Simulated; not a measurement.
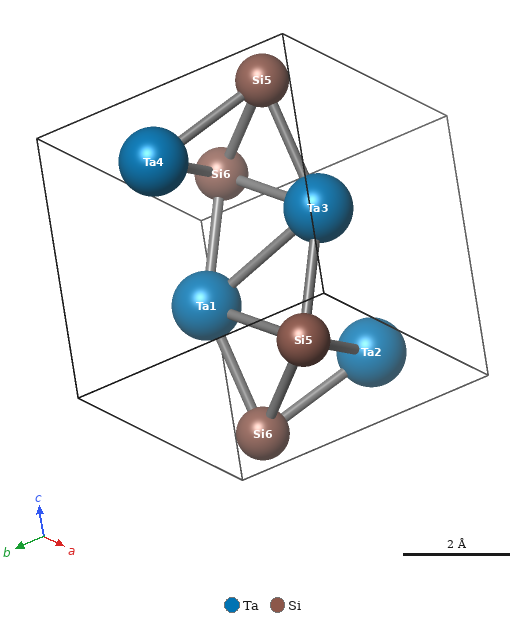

The structure as given in the input (ball-and-stick view of the cell of the calculation, seen at an oblique angle; atoms are numbered from 1 in the order of the input).

Run report: Ta2Si, single-point calculation

The run: single-point calculation of Ta2Si (I4/mcm, 6 atoms in the cell). Method and program: DFT PBE, scalar-relativistic, plane waves, PAW, no spin polarisation.

The structure derives from a Materials Project entry. Figures and captions count atoms from 1; the log counts them from 0 in places.

The program's output:
```
Engine: dft, aarch64-unknown-linux-gnu
Pseudopotentials: kind: paw
Pseudopotential: Ta, paw, valence charge 13, recommended cutoff 420 eV (normal), Ta.paw
Pseudopotential: Si, paw, valence charge 4, recommended cutoff 420 eV (normal), Si.paw
Functional definition: PBE
  parameter kappa = 0.804
  parameter beta = 0.06672455060314922
  exchange = pbe_x(kappa = kappa, mu = beta*pi^2/3)
  correlation = pbe_c(beta = beta)
Crystal: 6 atoms, lattice volume = 97.455 Å³
Basis set: ecut = 420 eV, 1945 PW (Γ), exchange–correlation on 72×72×72 points (8 copies of the dense FFT grid, shifted against one another)
Bands: 36, of which v1, the nominal top of the filled ones, is band 30 counted from 1 (29 counted from 0)
Symmetry: 16 space group operations
Space group: I4/mcm (ITA 140), of the structure as read, at distance tolerance 4.6e-5 Å
k-points: 244 of 2744
Non-local potential: Ta, projectors of the file, l = 0: 3, l = 1: 2, l = 2: 2, l = 3: 1
Non-local potential: Si, projectors of the file, l = 0: 2, l = 1: 2, l = 2: 2
PAW form: soft (Blöchl's): semilocal exchange-correlation on the pseudo side does not see the compensation charge
PAW one-centre angular grid: Ta, 590 points (default); XC on 64 Gauss nodes
PAW one-centre angular grid: Si, 110 points (default); XC on 64 Gauss nodes
Initial density: superposition of atomic densities (neutral atoms: chi_scale 0, normalization atom), corrected by the library's trained network
Initial wavefunctions: pseudopotential atomic-orbital guess
Functional: x = pbe(κ = 0.804, μ = 0.2195149727645171), c = pbe(β = 0.06672455060314922)
SCF iter   1: F=—  HF=-41004.011343 eV  |F-HF|=—  |Δ(HF+E_count)|=         —  Δρ=3.05e-3  dr2=6.94e-3  ethr=1.77e-3  ⟨swp⟩=5.2  Hψ=36449  notcnv=0
preconditioner: auto → Kerker (q_TF=auto, 2.516 Å⁻¹)  [metal: Δε(μ)=0.001 eV  Ē_g=5.410 eV  σ=0.150 eV  W_gap=0.01  n_scr=18 (ndim 8)  ℏωp=19.9 eV  f_vac=0.000  D(μ)=3.33/eV (n_scr^D=18)]
SCF iter   2: F=—  HF=-41004.010866 eV  |F-HF|=—  |Δ(HF+E_count)|=   4.77e-4  Δρ=1.89e-3  dr2=3.09e-3  ethr=1.16e-5  ⟨swp⟩=2.1  Hψ=15182  notcnv=0
SCF iter   3: F=—  HF=-41004.010633 eV  |F-HF|=—  |Δ(HF+E_count)|=   2.33e-4  Δρ=2.79e-4  dr2=1.24e-4  ethr=5.15e-6  ⟨swp⟩=2.0  Hψ=11922  notcnv=0
SCF iter   4: F=—  HF=-41004.010614 eV  |F-HF|=—  |Δ(HF+E_count)|=   1.82e-5  Δρ=1.22e-4  dr2=2.11e-5  ethr=2.07e-7  ⟨swp⟩=2.0  Hψ=11855  notcnv=0
SCF iter   5: F=—  HF=-41004.010609 eV  |F-HF|=—  |Δ(HF+E_count)|=   5.72e-6  Δρ=1.55e-5  dr2=3.31e-7  ethr=3.52e-8  ⟨swp⟩=2.0  Hψ=12086  notcnv=0
SCF iter   6: F=-41004.010609 eV  HF=-41004.010609 eV  |F-HF|=1.32e-9  |Δ(HF+E_count)|=   5.17e-8  Δρ=2.24e-6  dr2=3.99e-9  ethr=1.67e-10  ⟨swp⟩=12.3  Hψ=62396  notcnv=0
SCF 1 converged in 6 iterations: F = -41004.010609 eV  dr2 = 3.99e-9
  greatest PAW one-centre occupation: 0.999 electrons in one spin orbital (limit 2), on the Ta atom at site 3 (counted from 0), in its partial waves of l = 0
```

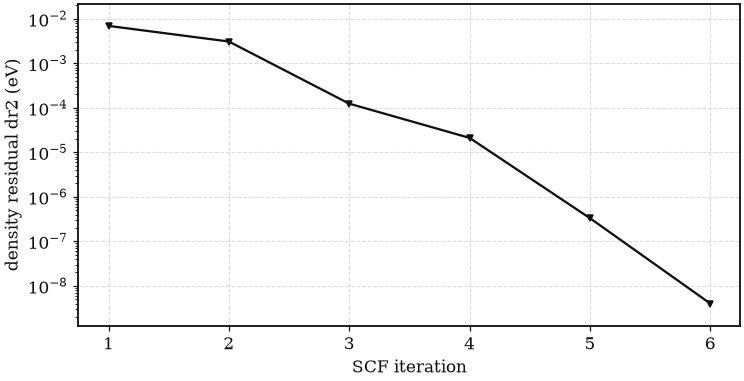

Convergence of the self-consistent field: density residual dr2 against the SCF iteration. The residual falls at every step.

```
SCF converged after 6 iterations
Free energy (F): -41004.010609 eV
Harris-Foulkes:  -41004.010609 eV  (|F-HF|=1.32e-9)
Internal energy: -41003.972965 eV  (E = F + TS)
E sigma→0 (E₀):  -41003.991787 eV
Entropy (-TS):   -0.037643 eV (-6.274 meV/atom)
Fermi energy:    17.332649 eV
--- Per-component energies (eV) ---
  E_band       = -432.207998
  E_kinetic    = 1551.024215
  E_local      = -2514.899847  (includes V_loc(G=0)·N_el)
  E_nonlocal   = 107.670644
  E_hartree    = 898.665474
  E_xc         = -988.917516
  E_vxc        = -915.944577  (∫ρ·V_xc dr)
  E_paw        = -34612.174831  (= ΣΔE_a)
  E_vpaw       = -457.391858  (= ΣTr[D̂ρ^β])
  E_aug_tail   = 0.000578  (compensation charges beyond the density's cutoff)
  E_ewald      = -5445.341683
  E_smearing   = -0.037643  (= −TS)
  E_closure    = -0.000000  (closes the sum)
  Σ components = -41004.010609   (vs F -41004.010609, Δ=0.00e0)
--- Forces (eV/Å), atoms counted from 1 ---
  atom   1  Ta     0.00536310    -0.00536310    -0.00000000
  atom   2  Ta     0.00536310     0.00536310     0.00000000
  atom   3  Ta    -0.00536310     0.00536310    -0.00000000
  atom   4  Ta    -0.00536310    -0.00536310     0.00000000
  atom   5  Si    -0.00000000     0.00000000     0.00000000
  atom   6  Si    -0.00000000     0.00000000     0.00000000
  max |Σ_I F_I| component: 1.87e-16 eV/Å
--- Stress (GPa, compression-positive) ---
       -0.062763      -0.000000      -0.000000
       -0.000000      -0.062763       0.000000
       -0.000000       0.000000       0.184358
  P = ⅓ Tr σ = 0.0196 GPa (0.196 kbar)
--- Band table (eV; the first three rows and the last of 244) ---
  k-point 0: bands = ["-50.4950", "-50.4594", "-50.4200", "-50.4200", "-17.1914", "-17.1914", "-17.1838", "-17.1360", "-17.1360", "-17.1024", "-17.1016", "-16.9963", "-16.8752", "-16.6436", "-16.6171", "-16.6171", "5.3618", "9.9078", "12.3900", "12.6087", "13.0938", "13.0938", "14.7904", "14.7904", "14.8569", "14.8569", "14.8828", "15.3409", "17.5416", "17.5476", "18.2349", "18.6564", "18.6564", "18.8939", "18.8939", "19.0011"]
  k-point 1: bands = ["-50.4943", "-50.4594", "-50.4206", "-50.4199", "-17.2079", "-17.1917", "-17.1679", "-17.1413", "-17.1361", "-17.0978", "-17.0957", "-16.9993", "-16.8683", "-16.6449", "-16.6241", "-16.6174", "5.4038", "9.9350", "12.2684", "12.3303", "13.2207", "13.3512", "14.7222", "14.7447", "14.7929", "14.8583", "14.9150", "15.3715", "17.4106", "17.5618", "18.1852", "18.4230", "18.5847", "18.9427", "19.1463", "19.2385"]
  k-point 2: bands = ["-50.4924", "-50.4593", "-50.4227", "-50.4199", "-17.2222", "-17.1916", "-17.1553", "-17.1552", "-17.1364", "-17.0885", "-17.0770", "-17.0076", "-16.8498", "-16.6491", "-16.6436", "-16.6183", "5.5263", "10.0141", "11.8935", "12.0370", "13.4605", "13.6408", "14.5797", "14.6117", "14.8173", "14.8555", "14.9910", "15.3137", "17.2143", "17.6220", "18.0537", "18.1056", "18.3852", "19.1362", "19.5702", "19.6789"]
  k-point 243: bands = ["-50.4528", "-50.4528", "-50.4453", "-50.4436", "-17.3365", "-17.2965", "-17.1747", "-17.1056", "-17.1056", "-17.0199", "-16.9598", "-16.8951", "-16.7422", "-16.7422", "-16.7158", "-16.7158", "7.3682", "10.2256", "11.0458", "11.0458", "11.5310", "13.7415", "13.7415", "14.0778", "15.1174", "15.9185", "16.3041", "16.3240", "16.3612", "16.3612", "17.1356", "17.5895", "18.0463", "18.0463", "19.9625", "20.7236"]
```

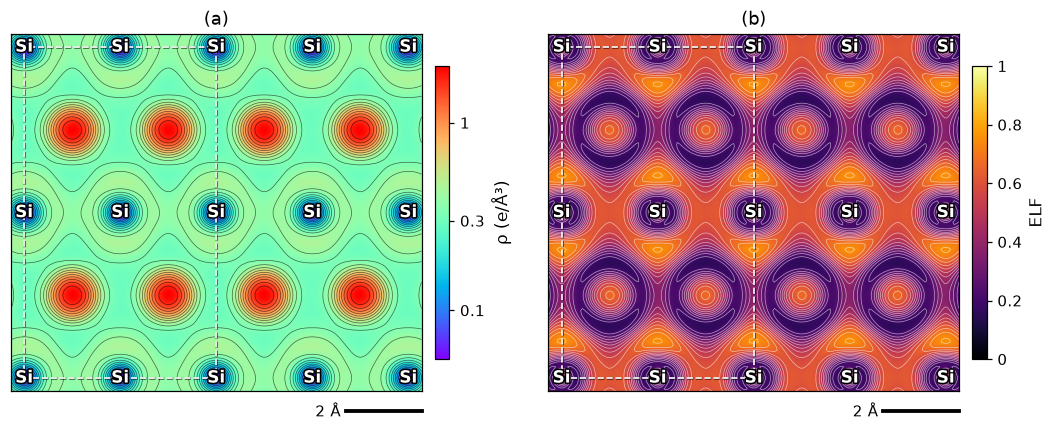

(a) valence charge density (pseudo); (b) electron localisation function on the (110) plane of the conventional cell. The section cuts through Si sites. Si–Si (2.54 Å): ρ at the midpoint is about 0.38 e/Å³, a local maximum along the line; the ELF peaks at about 0.60 between the atoms. Away from the nuclei the density in this plane falls to 0.29 e/Å³ at its lowest. Core electrons are frozen (PAW), so the fields are smoothed inside the atomic spheres.

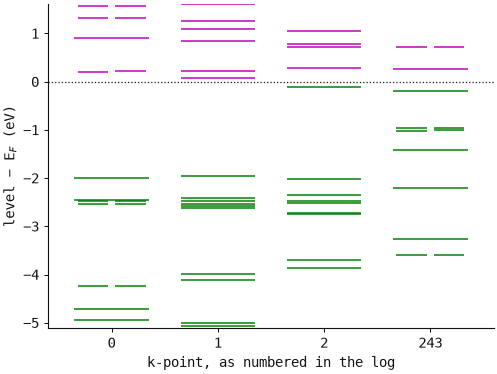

Kohn–Sham levels near the Fermi level (dotted) at the few k-points that the log prints; levels within 0.02 eV of each other stand side by side. The system is metallic on the full mesh.

This output came from the following input.

The input:
```yaml
crystal:
  lattice:
    - [-3.0963297689, 3.0963297689, 2.541255543]
    - [3.0963297689, -3.0963297689, 2.541255543]
    - [3.0963297689, 3.0963297689, -2.541255543]
  atoms:
    - { symbol: Ta, position: [0.6633159271, 0.8366840729, 0.5] }
    - { symbol: Ta, position: [0.8366840729, 0.3366840729, 0.1733681457] }
    - { symbol: Ta, position: [0.3366840729, 0.1633159271, 0.5] }
    - { symbol: Ta, position: [0.1633159271, 0.6633159271, 0.8266318543] }
    - { symbol: Si, position: [0.25, 0.25, 0.0] }
    - { symbol: Si, position: [0.75, 0.75, 0.0] }
basis:
  ecutwfc: 420
kpoints:
  mp_grid: { grid: [14, 14, 14] }
hamiltonian:
  xc: pbe
scf:
  occupations: { method: gaussian, width: 0.15 }
output:
  forces: true
  stress: true
  eigenvalues: true
  write_density: true
  write_potential: true
  elf: true
  volumetric_format: npy
```

Run as:
```bash
dft run input.yaml --threads 1 --pin off --max-ram 2560MiB --backend cpu --events-out ev --progress --plain --runs-dir out
```

Key numbers:

| quantity | value |
| --- | --- |
| outcome | converged |
| space group (tolerance 0.01 Å) | I4/mcm (140) |
| electrons treated | 60 |
| free energy | −41004.0106 eV |
| Fermi energy | 17.333 eV |
| gap on the k-point mesh | none (metallic) |
| pressure | 0.02 GPa |
| largest force (length of the vector) | 0.008 eV/Å |
| hardware | 1 thread of Arm Neoverse V2, 24 GiB of memory available, shared host |
| wall time | 55 s |
| peak memory | 0.76 GiB |

Remarks:

Spin–orbit coupling is left out, which matters for Ta.
